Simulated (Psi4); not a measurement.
# CH3I (methyl iodide) at B3LYP/def2-SVPD (core potential)

What is the vertical electron affinity of CH3I (methyl iodide) at B3LYP/def2-SVPD (core potential)? 

The results are computed with Psi4 1.11.

3 further runs of the same task are left out: 3 that didn't finish.

**Measured values to compare with.**

NIST CCCBDB quotes, for the gas: dipole moment 1.62 D.

The runs below are set against these values where they give the same quantity.

## 1. Starting point

CH3I has 5 atoms, charge 0, and is taken as a singlet. As SMILES, `CI`. Geometry: relaxed at PBE0-D4/def2-TZVP.

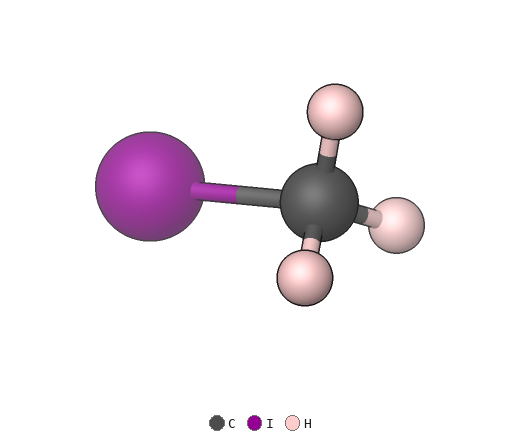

Viewed from a chosen angle; carbon dark grey, iodine purple, hydrogen pink.

## 2. The energy at B3LYP/def2-SVPD (core potential)

input.dat reads:

```
memory 1600 MB

molecule molecule1 {
  C     -0.044100    -0.162730     0.153180
  I      0.368060     1.358130    -1.278460
  H      0.760650    -0.889590     0.103440
  H     -0.088230     0.307420     1.130650
  H     -0.996380    -0.613220    -0.108810
  symmetry c1
}

set {
  basis def2-SVPD
  reference rks
  puream true
  e_convergence 1e-09
  d_convergence 1e-08
  scf_type pk
  dft_radial_points 99
  dft_spherical_points 590
}

e_tot, wfn = energy('b3lyp', return_wfn=True)
oeprop(wfn, 'DIPOLE', 'MULLIKEN_CHARGES', 'MAYER_INDICES')
```

Launch:

```console
$ psi4 -i input.dat -o output.dat -n 1
```

output.dat:

```text
[...]
    !!!  WARNING: ECP capability is in beta. Please check occupations closely.  !!!
[...]
  Running in c1 symmetry.
[...]
  Nuclear repulsion =   61.822912910671484
[...]
  Multiplicity = 1
[...]
  Nalpha       = 17
  Nbeta        = 17
[...]
    Number of basis functions: 79
[...]
   @RKS iter   1:  -337.21279822497183   -1.89011e+00   1.10796e-02 DIIS/ADIIS
[...]
   @RKS iter  10:  -337.67798601429195   -4.60432e-12   1.66148e-09 DIIS
[...]
    Orbital Energies [Eh]
    ---------------------
    Doubly Occupied:
       1A    -10.235898     2A     -6.841492     3A     -4.868590
       4A     -4.853485     5A     -4.853485     6A     -1.916374
       7A     -1.911478     8A     -1.911478     9A     -1.898708
      10A     -1.898708    11A     -0.757779    12A     -0.645035
      13A     -0.445770    14A     -0.445767    15A     -0.364759
      16A     -0.259442    17A     -0.259442
[...]
  @RKS Final Energy:  -337.67798601429195
   => Energetics <=
    Nuclear Repulsion Energy =             61.8229129106714836
    One-Electron Energy =                -693.7496842140019453
    Two-Electron Energy =                 317.6126423089386890
    DFT Exchange-Correlation Energy =     -23.3638570199001308
    Empirical Dispersion Energy =           0.0000000000000000
    VV10 Nonlocal Energy =                  0.0000000000000000
    Total Energy =                       -337.6779860142919460
[...]
 Multipole Moments:
 ------------------------------------------------------------------------------------
     Multipole            Electronic (a.u.)      Nuclear  (a.u.)        Total (a.u.)
 ------------------------------------------------------------------------------------
 L = 1.  Multiply by 2.5417464519 to convert [e a0] to [Debye]
 Dipole X            :          4.3547278           -4.4814188           -0.1266910
 Dipole Y            :         16.0688096          -16.5362928           -0.4674831
 Dipole Z            :        -15.1261823           15.5662439            0.4400616
 Magnitude           :                                                    0.6544045
[...]
  Mulliken Charges: (a.u.)
   Center  Symbol    Alpha    Beta     Spin     Total
       1     C     2.97609  2.97609  0.00000  0.04781
       2     I    12.47881 12.47881  0.00000  0.04237
       3     H     0.51502  0.51502  0.00000 -0.03004
       4     H     0.51503  0.51503  0.00000 -0.03006
       5     H     0.51504  0.51504  0.00000 -0.03008
   Total alpha = 17.00000, Total beta = 17.00000, Total charge =  0.00000
  Mayer Bond Indices:
[...]
```

Run time: 9.3 s. Hardware: 1 thread of Intel Xeon Platinum 8488C (Sapphire Rapids), shared host; peak memory 0.9 GiB.

## 3. The doublet anion: energy and forces at UB3LYP/def2-SVPD (core potential)

ch3i.dat reads:

```
memory 1600 MB

molecule m {
  -1 2
  C     -0.044100    -0.162730     0.153180
  I      0.368060     1.358130    -1.278460
  H      0.760650    -0.889590     0.103440
  H     -0.088230     0.307420     1.130650
  H     -0.996380    -0.613220    -0.108810
  symmetry c1
}

set basis def2-SVPD
set reference uks
set puream true
set e_convergence 1e-09
set d_convergence 1e-08
set scf_type pk
set dft_radial_points 99
set dft_spherical_points 590
set maxiter 100

E, wfn = gradient("b3lyp", return_wfn=True)
oeprop(wfn, "DIPOLE", "WIBERG_LOWDIN_INDICES", "MAYER_INDICES", title="B3LYP")
print_variables()
```

Launch:

```console
$ psi4 -n 1 ch3i.dat ch3i.out
```

ch3i.out:

```text
[...]
    !!!  WARNING: ECP capability is in beta. Please check occupations closely.  !!!
[...]
  Running in c1 symmetry.
[...]
  Nuclear repulsion =   61.822912910671484
[...]
  Multiplicity = 2
[...]
  Nalpha       = 18
  Nbeta        = 17
[...]
    Number of basis functions: 79
[...]
   @UKS iter   1:  -336.84545028231838   -1.52276e+00   1.40110e-02 ADIIS/DIIS
[...]
   @UKS iter  14:  -337.65703744385632   -2.67164e-12   4.48837e-09 DIIS
[...]
   @S^2 Observed:                7.515224939E-01
[...]
    Orbital Energies [Eh]
    ---------------------
    Alpha Occupied:
       1A    -10.028160     2A     -6.650483     3A     -4.675284
       4A     -4.663610     5A     -4.663610     6A     -1.723525
       7A     -1.719488     8A     -1.719488     9A     -1.709757
      10A     -1.709757    11A     -0.570896    12A     -0.460224
      13A     -0.261424    14A     -0.261422    15A     -0.181029
      16A     -0.079721    17A     -0.079721    18A      0.077387
    Alpha Virtual:
      19A      0.150291    20A      0.159914    21A      0.159916
      22A      0.168174    23A      0.216901    24A      0.239082
      25A      0.239087    26A      0.259302    27A      0.259317
[...]
  @UKS Final Energy:  -337.65703744385632
   => Energetics <=
    Nuclear Repulsion Energy =             61.8229129106714836
    One-Electron Energy =                -700.1649070256448795
    Two-Electron Energy =                 324.1898426673114955
    DFT Exchange-Correlation Energy =     -23.5048859961944103
    Empirical Dispersion Energy =           0.0000000000000000
    VV10 Nonlocal Energy =                  0.0000000000000000
    Total Energy =                       -337.6570374438563249
[...]
  -Total Gradient:
     Atom            X                  Y                   Z
    ------   -----------------  -----------------  -----------------
       1        0.007745618276     0.028580714805    -0.026912042923
       2       -0.011499610874    -0.042436136956     0.039946581129
       3       -0.006138980830     0.008796969076    -0.002035659731
       4        0.001082937019    -0.001385386702    -0.010771450813
       5        0.008810646215     0.006446151885    -0.000229487354
[...]
 Multipole Moments:
 ------------------------------------------------------------------------------------
     Multipole            Electronic (a.u.)      Nuclear  (a.u.)        Total (a.u.)
 ------------------------------------------------------------------------------------
 L = 1.  Multiply by 2.5417464519 to convert [e a0] to [Debye]
 Dipole X            :          4.3666617           -4.4814188           -0.1147571
 Dipole Y            :         16.1128181          -16.5362928           -0.4234747
 Dipole Z            :        -15.1676220           15.5662439            0.3986219
 Magnitude           :                                                    0.5927895
[...]
```

Run time: 21 s. Hardware: 1 thread of Intel Xeon Platinum 8488C (Sapphire Rapids), shared host; peak memory 0.9 GiB.

## 4. What came out

Level: B3LYP/def2-SVPD (core potential).

| quantity | value |
| --- | --- |
| singlet CH3I: total energy | -337.67799 Eh |
| singlet CH3I: dipole moment | 1.66 D |
| singlet CH3I: HOMO energy | -7.06 eV |
| singlet CH3I: LUMO energy | -1.16 eV |
| singlet CH3I: HOMO–LUMO gap | 5.90 eV |
| doublet anion: total energy | -337.65704 Eh |
| doublet anion: HOMO energy (highest over α and β) | 2.11 eV |
| doublet anion: LUMO energy (lowest over α and β) | 3.35 eV |
| doublet anion: ⟨S²⟩ | 0.752 |
| doublet anion: largest force on an atom | 3.055 eV/Å |
| vertical electron affinity (to the doublet anion) | -0.570 eV |

The anion lies 0.57 eV (55.0 kJ/mol) above the neutral: the electron isn't bound at this level, and such a value depends on the basis. At B3LYP/def2-SVPD: Experiment gives 1.62 D for the dipole moment (NIST CCCBDB), so the computed value is 0.04 D (2.7 %) too high. The HOMO (doublet anion) lies at positive energy, 2.11 eV; only total energies tell whether the electron is bound.
